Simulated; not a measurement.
**Si: geometry relaxation (part 1 of 3)**

- system: Si (Fd-3m, 2 atoms in the cell)
- method: DFT, LDA, plane waves, PAW, no spin polarisation

The structure derives from a Materials Project entry. Some settings of this run were made unusual or wrong on purpose.

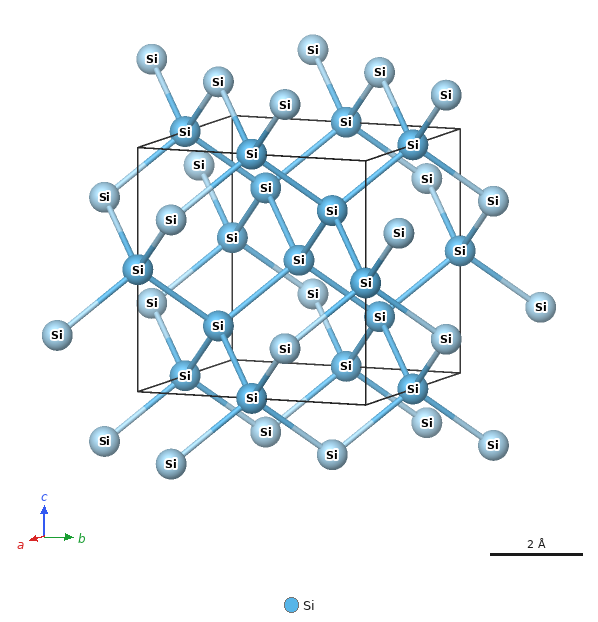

**Figure 1.** The input geometry (ball-and-stick view of the cell 4 times as large as that of the calculation, set on its symmetry axes, seen slightly off an axis; neighbours outside the cell are drawn fainter).

**What the run reported**

- outcome: converged
- space group (tolerance 0.01 Å): Fd-3m (227)
- electrons treated: 8
- free energy: −1207.6098 eV
- Fermi energy: −0.979 eV
- gap on the k-point mesh: none (metallic)
- pressure: −0.03 GPa
- final volume: 138.32 Å³
- largest force (length of the vector) at the end: under 0.001 eV/Å
- final cell: a = 5.805 Å, b = 5.805 Å, c = 5.805 Å, α = 60.00°, β = 60.00°, γ = 60.00°
- hardware: 4 threads of Arm Neoverse V1, 24 GiB of memory available, shared host
- wall time: 1.9 s (CPU time 4.5 s)
- peak memory: 0.27 GiB

**Diagnosis**

The input was spoiled on purpose: one k-point for a small cell (`kpoints.mp_grid.grid`). One point cannot sample the zone of a small cell. The run converged all the same; its numbers are those of the faulty input and shouldn't be used.

**Input**
```yaml
crystal:
  lattice:
    - [0.0, 2.7009711365, 2.7009711365]
    - [2.7009711365, 0.0, 2.7009711365]
    - [2.7009711365, 2.7009711365, 0.0]
  atoms:
    - { symbol: Si, position: [0.75, 0.75, 0.75] }
    - { symbol: Si, position: [0.5, 0.5, 0.5] }
basis:
  ecutwfc: 420
kpoints:
  mp_grid: { grid: [1, 1, 1] }
hamiltonian:
  xc: lda
scf:
  occupations: { method: gaussian, width: 0.02 }
  max_iter: 75
output:
  forces: true
  eigenvalues: true
  stress: true
relax:
  adjacent_minimum: "off"
  f_tol: 0.005
  max_steps: 80
  cell: { stress_tol: 0.05 }
```

Launch command:
```bash
dft run input.yaml --threads 4 --pin off --max-ram 10240MiB --backend cpu --events-out ev --progress --plain --runs-dir out
```

**Log**
```
The last accepted step is kept in [file] (removed where the run ends without a failure and the disk answers)
Engine: dft, aarch64-unknown-linux-gnu
Pseudopotentials: kind: paw
Pseudopotential: Si, paw, valence charge 4, recommended cutoff 420 eV (normal), Si.paw
Functional definition: SPW92
  exchange = slater_x
  correlation = pw_c
Crystal: 2 atoms, lattice volume = 39.408 Å³
Basis set: ecut = 420 eV, 749 PW (Γ)
Bands: 8, of which v1, the nominal top of the filled ones, is band 4 counted from 1 (3 counted from 0)
Symmetry: 48 space group operations
Space group: Fd-3m (ITA 227), of the structure as read, at distance tolerance 3.4e-5 Å
k-points: 1
Non-local potential: Si, projectors of the file, l = 0: 2, l = 1: 2, l = 2: 2
PAW form: soft (Blöchl's): semilocal exchange-correlation on the pseudo side does not see the compensation charge
PAW frozen core: Si, regenerated for the run's functional, and the local potential with it (the file was generated under x = pbe(κ = 0.804, μ = 0.2195149727645171), c = pbe(β = 0.06672455060314922))
PAW one-centre angular grid: Si, 110 points (default); XC on 64 Gauss nodes
Initial density: superposition of atomic densities (neutral atoms: chi_scale 0, normalization atom), corrected by the library's trained network
Initial wavefunctions: pseudopotential atomic-orbital guess
Functional: x = slater, c = lda
SCF iter   1: F=—  HF=-1200.494530 eV  |F-HF|=—  |Δ(HF+E_count)|=         —  Δρ=6.67e-2  dr2=1.67e0  ethr=1.77e-3  ⟨swp⟩=5.0  Hψ=67  notcnv=0
preconditioner: auto → none  [insulator: Δε(μ)=2.534 eV  Ē_g=5.756 eV  σ=0.020 eV  W_gap=1.00  n_scr=8 (ndim 8)  ℏωp=16.7 eV  f_vac=0.000  D(μ)=0.00/eV (n_scr^D=0)  ε∞_Penn≈9.4]
SCF iter   2: F=—  HF=-1199.933774 eV  |F-HF|=—  |Δ(HF+E_count)|=   5.61e-1  Δρ=2.78e-2  dr2=2.55e-1  ethr=1.77e-3  ⟨swp⟩=2.0  Hψ=23  notcnv=0
SCF iter   3: F=—  HF=-1199.853470 eV  |F-HF|=—  |Δ(HF+E_count)|=   8.03e-2  Δρ=2.11e-3  dr2=1.18e-3  ethr=1.77e-3  ⟨swp⟩=2.0  Hψ=16  notcnv=0
SCF iter   4: F=—  HF=-1199.853728 eV  |F-HF|=—  |Δ(HF+E_count)|=   2.58e-4  Δρ=1.82e-4  dr2=1.19e-5  ethr=1.48e-5  ⟨swp⟩=3.0  Hψ=16  notcnv=0
SCF iter   5: F=—  HF=-1199.853722 eV  |F-HF|=—  |Δ(HF+E_count)|=   6.28e-6  Δρ=1.51e-5  dr2=6.70e-8  ethr=1.49e-7  ⟨swp⟩=2.0  Hψ=12  notcnv=0
SCF iter   6: F=-1199.853722 eV  HF=-1199.853722 eV  |F-HF|=5.46e-12  |Δ(HF+E_count)|=   7.27e-9  Δρ=4.51e-7  dr2=4.14e-11  ethr=8.37e-10  ⟨swp⟩=2.0  Hψ=28  notcnv=0
SCF 1 converged in 6 iterations: F = -1199.853722 eV  dr2 = 4.14e-11
  greatest PAW one-centre occupation: 0.412 electrons in one spin orbital (limit 2), on the Si atom at site 0 (counted from 0), in its partial waves of l = 1
relax step   1: F+E_penalty+E_count = -1199.85372176 eV  Δ(F+E_penalty+E_count) = +0.000e0 eV  max|allowed force component| = 2.206e-24 eV/Å  Δτ_max = 0.0000 Å  P = +42.429 GPa  Ω = 39.408 Å³  (6 SCF iters, dr2 threshold 1.00e-7 eV, accepted)
Crystal: 2 atoms, lattice volume = 45.458 Å³
Basis set: ecut = 420 eV, 893 PW (Γ)
Initial density: handed on by an earlier stage of this run
Initial wavefunctions: those handed on with the density
iter 1 solved again at ethr=2.75e-3 eV; its pass at ethr=3.10e-3 eV (dr2=2.20e-1 eV) is discarded
SCF iter   1: F=—  HF=-1201.055414 eV  |F-HF|=—  |Δ(HF+E_count)|=         —  Δρ=1.93e-2  dr2=2.20e-1  ethr=2.75e-3  ⟨swp⟩=1.0  Hψ=73  notcnv=0
preconditioner: auto → none  [insulator: Δε(μ)=1.813 eV  Ē_g=4.763 eV  σ=0.020 eV  W_gap=1.00  n_scr=8 (ndim 8)  ℏωp=15.6 eV  f_vac=0.069  D(μ)=0.00/eV (n_scr^D=0)  ε∞_Penn≈11.7]
SCF iter   2: F=—  HF=-1201.001608 eV  |F-HF|=—  |Δ(HF+E_count)|=   5.38e-2  Δρ=7.86e-3  dr2=3.38e-2  ethr=2.75e-3  ⟨swp⟩=2.0  Hψ=12  notcnv=0
SCF iter   3: F=—  HF=-1200.993405 eV  |F-HF|=—  |Δ(HF+E_count)|=   8.20e-3  Δρ=6.88e-4  dr2=1.51e-4  ethr=4.23e-4  ⟨swp⟩=3.0  Hψ=16  notcnv=0
SCF iter   4: F=—  HF=-1200.993475 eV  |F-HF|=—  |Δ(HF+E_count)|=   6.95e-5  Δρ=4.07e-5  dr2=9.98e-7  ethr=1.88e-6  ⟨swp⟩=2.0  Hψ=9  notcnv=0
SCF iter   5: F=-1200.993475 eV  HF=-1200.993475 eV  |F-HF|=1.35e-9  |Δ(HF+E_count)|=   4.64e-7  Δρ=7.50e-6  dr2=1.68e-8  ethr=2.50e-9  ⟨swp⟩=5.0  Hψ=40  notcnv=0
SCF 2 converged in 5 iterations: F = -1200.993475 eV  dr2 = 1.68e-8
  greatest PAW one-centre occupation: 0.390 electrons in one spin orbital (limit 2), on the Si atom at site 1 (counted from 0), in its partial waves of l = 1
relax step   2: F+E_penalty+E_count = -1200.99347518 eV  Δ(F+E_penalty+E_count) = -1.140e0 eV  max|allowed force component| = 7.274e-24 eV/Å  Δτ_max = 0.0000 Å  P = +20.162 GPa  Ω = 45.458 Å³  energy of the carried Pulay correction = -2.465e-3 eV  (5 SCF iters, dr2 threshold 2.00e-7 eV, accepted)
Crystal: 2 atoms, lattice volume = 52.096 Å³
Basis set: ecut = 420 eV, 965 PW (Γ)
iter 1 solved again at ethr=2.14e-3 eV; its pass at ethr=3.10e-3 eV (dr2=1.71e-1 eV) is discarded
SCF iter   1: F=—  HF=-1201.557854 eV  |F-HF|=—  |Δ(HF+E_count)|=         —  Δρ=1.55e-2  dr2=1.71e-1  ethr=2.14e-3  ⟨swp⟩=1.0  Hψ=79  notcnv=0
preconditioner: auto → none  [insulator: Δε(μ)=0.496 eV  Ē_g=4.220 eV  σ=0.020 eV  W_gap=1.00  n_scr=8 (ndim 8)  ℏωp=14.6 eV  f_vac=0.082  D(μ)=0.00/eV (n_scr^D=0)  ε∞_Penn≈12.9]
SCF iter   2: F=—  HF=-1201.519357 eV  |F-HF|=—  |Δ(HF+E_count)|=   3.85e-2  Δρ=6.50e-3  dr2=2.79e-2  ethr=2.14e-3  ⟨swp⟩=1.0  Hψ=8  notcnv=0
SCF iter   3: F=—  HF=-1201.512964 eV  |F-HF|=—  |Δ(HF+E_count)|=   6.39e-3  Δρ=5.14e-4  dr2=9.90e-5  ethr=3.48e-4  ⟨swp⟩=3.0  Hψ=15  notcnv=0
SCF iter   4: F=—  HF=-1201.513020 eV  |F-HF|=—  |Δ(HF+E_count)|=   5.54e-5  Δρ=3.96e-5  dr2=8.42e-7  ethr=1.24e-6  ⟨swp⟩=2.0  Hψ=9  notcnv=0
SCF iter   5: F=-1201.513020 eV  HF=-1201.513020 eV  |F-HF|=5.79e-9  |Δ(HF+E_count)|=   6.52e-7  Δρ=6.27e-6  dr2=1.88e-8  ethr=2.50e-9  ⟨swp⟩=6.0  Hψ=41  notcnv=0
SCF 3 converged in 5 iterations: F = -1201.513020 eV  dr2 = 1.88e-8
  greatest PAW one-centre occupation: 0.370 electrons in one spin orbital (limit 2), on the Si atom at site 0 (counted from 0), in its partial waves of l = 1
relax step   3: F+E_penalty+E_count = -1201.51302047 eV  Δ(F+E_penalty+E_count) = -5.195e-1 eV  max|allowed force component| = 1.958e-23 eV/Å  Δτ_max = 0.0000 Å  P = +6.360 GPa  Ω = 52.096 Å³  energy of the carried Pulay correction = -4.799e-3 eV  (5 SCF iters, dr2 threshold 2.00e-7 eV, accepted)
Crystal: 2 atoms, lattice volume = 55.846 Å³
Basis set: ecut = 420 eV, 1067 PW (Γ)
SCF iter   1: F=—  HF=-1201.924678 eV  |F-HF|=—  |Δ(HF+E_count)|=         —  Δρ=4.97e-2  dr2=1.04e0  ethr=3.10e-3  ⟨swp⟩=6.0  Hψ=56  notcnv=0
preconditioner: auto → LDOS  [insulator: Δε(μ)=1.970 eV  Ē_g=4.034 eV  σ=0.020 eV  W_gap=0.67  n_scr=8 (ndim 8)  ℏωp=14.1 eV  f_vac=0.056  D(μ)=154.26/eV (n_scr^D=6182)  ε∞_Penn≈13.1  β→1.0]
SCF iter   2: F=—  HF=-1201.978818 eV  |F-HF|=—  |Δ(HF+E_count)|=   5.41e-2  Δρ=4.95e-2  dr2=1.11e0  ethr=3.10e-3  ⟨swp⟩=2.0  Hψ=24  notcnv=0
preconditioner: auto → none  [insulator: Δε(μ)=0.171 eV  Ē_g=4.075 eV  σ=0.020 eV  W_gap=1.00  n_scr=8 (ndim 8)  ℏωp=14.1 eV  f_vac=0.004  D(μ)=0.00/eV (n_scr^D=0)  ε∞_Penn≈12.9  β→0.5]
SCF iter   3: F=—  HF=-1201.724268 eV  |F-HF|=—  |Δ(HF+E_count)|=   2.55e-1  Δρ=1.25e-2  dr2=6.51e-2  ethr=3.10e-3  ⟨swp⟩=3.0  Hψ=17  notcnv=0
SCF iter   4: F=—  HF=-1201.740515 eV  |F-HF|=—  |Δ(HF+E_count)|=   1.62e-2  Δρ=2.52e-2  dr2=2.79e-1  ethr=8.13e-4  ⟨swp⟩=1.0  Hψ=8  notcnv=0  recentre
SCF iter   5: F=—  HF=-1201.733773 eV  |F-HF|=—  |Δ(HF+E_count)|=   6.74e-3  Δρ=1.98e-2  dr2=1.73e-1  ethr=8.13e-4  ⟨swp⟩=1.0  Hψ=8  notcnv=0
SCF iter   6: F=—  HF=-1201.722817 eV  |F-HF|=—  |Δ(HF+E_count)|=   1.10e-2  Δρ=2.01e-3  dr2=1.81e-3  ethr=8.13e-4  ⟨swp⟩=1.0  Hψ=8  notcnv=0
SCF iter   7: F=—  HF=-1201.722921 eV  |F-HF|=—  |Δ(HF+E_count)|=   1.04e-4  Δρ=3.17e-3  dr2=4.47e-3  ethr=2.27e-5  ⟨swp⟩=1.0  Hψ=8  notcnv=0
SCF iter   8: F=—  HF=-1201.722707 eV  |F-HF|=—  |Δ(HF+E_count)|=   2.14e-4  Δρ=3.91e-4  dr2=6.78e-5  ethr=2.27e-5  ⟨swp⟩=1.0  Hψ=8  notcnv=0
SCF iter   9: F=—  HF=-1201.722706 eV  |F-HF|=—  |Δ(HF+E_count)|=   1.05e-6  Δρ=1.90e-4  dr2=1.64e-5  ethr=8.48e-7  ⟨swp⟩=1.0  Hψ=8  notcnv=0
SCF iter  10: F=—  HF=-1201.722705 eV  |F-HF|=—  |Δ(HF+E_count)|=   7.71e-7  Δρ=3.12e-5  dr2=4.33e-7  ethr=2.04e-7  ⟨swp⟩=1.0  Hψ=8  notcnv=0
SCF iter  11: F=-1201.722705 eV  HF=-1201.722705 eV  |F-HF|=1.29e-9  |Δ(HF+E_count)|=   2.27e-8  Δρ=2.99e-6  dr2=2.43e-9  ethr=2.50e-9  ⟨swp⟩=3.0  Hψ=21  notcnv=0
SCF 4 converged in 11 iterations: F = -1201.722705 eV  dr2 = 2.43e-9
  greatest PAW one-centre occupation: 0.620 electrons in one spin orbital (limit 2), on the Si atom at site 1 (counted from 0), in its partial waves of l = 0
relax step   4: F+E_penalty+E_count = -1201.72270481 eV  Δ(F+E_penalty+E_count) = -2.097e-1 eV  max|allowed force component| = 4.136e-23 eV/Å  Δτ_max = 0.0000 Å  P = +30.568 GPa  Ω = 55.846 Å³  energy of the carried Pulay correction = -5.977e-3 eV  (11 SCF iters, dr2 threshold 2.00e-7 eV, accepted)
Crystal: 2 atoms, lattice volume = 63.437 Å³
Basis set: ecut = 420 eV, 1243 PW (Γ)
iter 1 solved again at ethr=2.71e-3 eV; its pass at ethr=3.10e-3 eV (dr2=2.17e-1 eV) is discarded
SCF iter   1: F=—  HF=-1203.657252 eV  |F-HF|=—  |Δ(HF+E_count)|=         —  Δρ=2.00e-2  dr2=2.17e-1  ethr=2.71e-3  ⟨swp⟩=1.0  Hψ=83  notcnv=0
preconditioner: auto → LDOS  [insulator: Δε(μ)=1.874 eV  Ē_g=3.976 eV  σ=0.020 eV  W_gap=0.67  n_scr=8 (ndim 8)  ℏωp=13.2 eV  f_vac=0.090  D(μ)=154.26/eV (n_scr^D=6182)  ε∞_Penn≈12.0  β→1.0]
SCF iter   2: F=—  HF=-1203.606538 eV  |F-HF|=—  |Δ(HF+E_count)|=   5.07e-2  Δρ=3.46e-3  dr2=1.80e-2  ethr=2.71e-3  ⟨swp⟩=1.0  Hψ=8  notcnv=0
SCF iter   3: F=—  HF=-1203.609671 eV  |F-HF|=—  |Δ(HF+E_count)|=   3.13e-3  Δρ=1.66e-3  dr2=3.98e-3  ethr=2.25e-4  ⟨swp⟩=3.0  Hψ=16  notcnv=0
SCF iter   4: F=—  HF=-1203.612099 eV  |F-HF|=—  |Δ(HF+E_count)|=   2.43e-3  Δρ=3.07e-4  dr2=1.14e-4  ethr=4.97e-5  ⟨swp⟩=3.0  Hψ=16  notcnv=0
SCF iter   5: F=—  HF=-1203.612211 eV  |F-HF|=—  |Δ(HF+E_count)|=   1.13e-4  Δρ=3.53e-5  dr2=4.05e-7  ethr=1.42e-6  ⟨swp⟩=3.0  Hψ=13  notcnv=0
SCF iter   6: F=-1203.612214 eV  HF=-1203.612214 eV  |F-HF|=8.90e-9  |Δ(HF+E_count)|=   2.64e-6  Δρ=2.81e-6  dr2=2.50e-9  ethr=2.50e-9  ⟨swp⟩=5.0  Hψ=41  notcnv=0
SCF 5 converged in 6 iterations: F = -1203.612214 eV  dr2 = 2.50e-9
  greatest PAW one-centre occupation: 0.802 electrons in one spin orbital (limit 2), on the Si atom at site 0 (counted from 0), in its partial waves of l = 0
relax step   5: F+E_penalty+E_count = -1203.61221385 eV  Δ(F+E_penalty+E_count) = -1.890e0 eV  max|allowed force component| = 1.676e-22 eV/Å  Δτ_max = 0.0000 Å  P = +33.302 GPa  Ω = 63.437 Å³  energy of the carried Pulay correction = -8.105e-3 eV  (6 SCF iters, dr2 threshold 2.00e-7 eV, accepted)
Crystal: 2 atoms, lattice volume = 71.688 Å³
Basis set: ecut = 420 eV, 1411 PW (Γ)
iter 1 solved again at ethr=8.80e-4 eV; its pass at ethr=3.10e-3 eV (dr2=7.04e-2 eV) is discarded
SCF iter   1: F=—  HF=-1205.026863 eV  |F-HF|=—  |Δ(HF+E_count)|=         —  Δρ=6.76e-3  dr2=7.13e-2  ethr=8.80e-4  ⟨swp⟩=1.0  Hψ=83  notcnv=0
preconditioner: auto → LDOS  [insulator: Δε(μ)=1.814 eV  Ē_g=3.952 eV  σ=0.020 eV  W_gap=0.67  n_scr=8 (ndim 8)  ℏωp=12.4 eV  f_vac=0.131  D(μ)=154.26/eV (n_scr^D=6182)  ε∞_Penn≈10.9  β→1.0]
SCF iter   2: F=—  HF=-1204.995543 eV  |F-HF|=—  |Δ(HF+E_count)|=   3.13e-2  Δρ=2.82e-3  dr2=1.38e-2  ethr=8.80e-4  ⟨swp⟩=2.0  Hψ=13  notcnv=0
SCF iter   3: F=—  HF=-1205.001490 eV  |F-HF|=—  |Δ(HF+E_count)|=   5.95e-3  Δρ=7.19e-4  dr2=1.04e-3  ethr=1.73e-4  ⟨swp⟩=3.0  Hψ=16  notcnv=0
SCF iter   4: F=—  HF=-1205.002347 eV  |F-HF|=—  |Δ(HF+E_count)|=   8.56e-4  Δρ=1.14e-4  dr2=9.33e-6  ethr=1.30e-5  ⟨swp⟩=2.0  Hψ=16  notcnv=0
SCF iter   5: F=—  HF=-1205.002372 eV  |F-HF|=—  |Δ(HF+E_count)|=   2.50e-5  Δρ=8.82e-6  dr2=3.91e-8  ethr=2.50e-9  ⟨swp⟩=3.0  Hψ=32  notcnv=0
SCF iter   6: F=-1205.002372 eV  HF=-1205.002372 eV  |F-HF|=4.52e-10  |Δ(HF+E_count)|=   1.68e-7  Δρ=5.24e-7  dr2=1.97e-10  ethr=4.88e-10  ⟨swp⟩=1.0  Hψ=25  notcnv=0
SCF 6 converged in 6 iterations: F = -1205.002372 eV  dr2 = 1.97e-10
  greatest PAW one-centre occupation: 0.792 electrons in one spin orbital (limit 2), on the Si atom at site 0 (counted from 0), in its partial waves of l = 0
relax step   6: F+E_penalty+E_count = -1205.00237172 eV  Δ(F+E_penalty+E_count) = -1.390e0 eV  max|allowed force component| = 1.191e-22 eV/Å  Δτ_max = 0.0000 Å  P = +21.649 GPa  Ω = 71.688 Å³  energy of the carried Pulay correction = -1.010e-2 eV  (6 SCF iters, dr2 threshold 2.00e-7 eV, accepted)
Crystal: 2 atoms, lattice volume = 80.624 Å³
Basis set: ecut = 420 eV, 1591 PW (Γ)
iter 1 solved again at ethr=7.04e-4 eV; its pass at ethr=3.10e-3 eV (dr2=5.63e-2 eV) is discarded
```
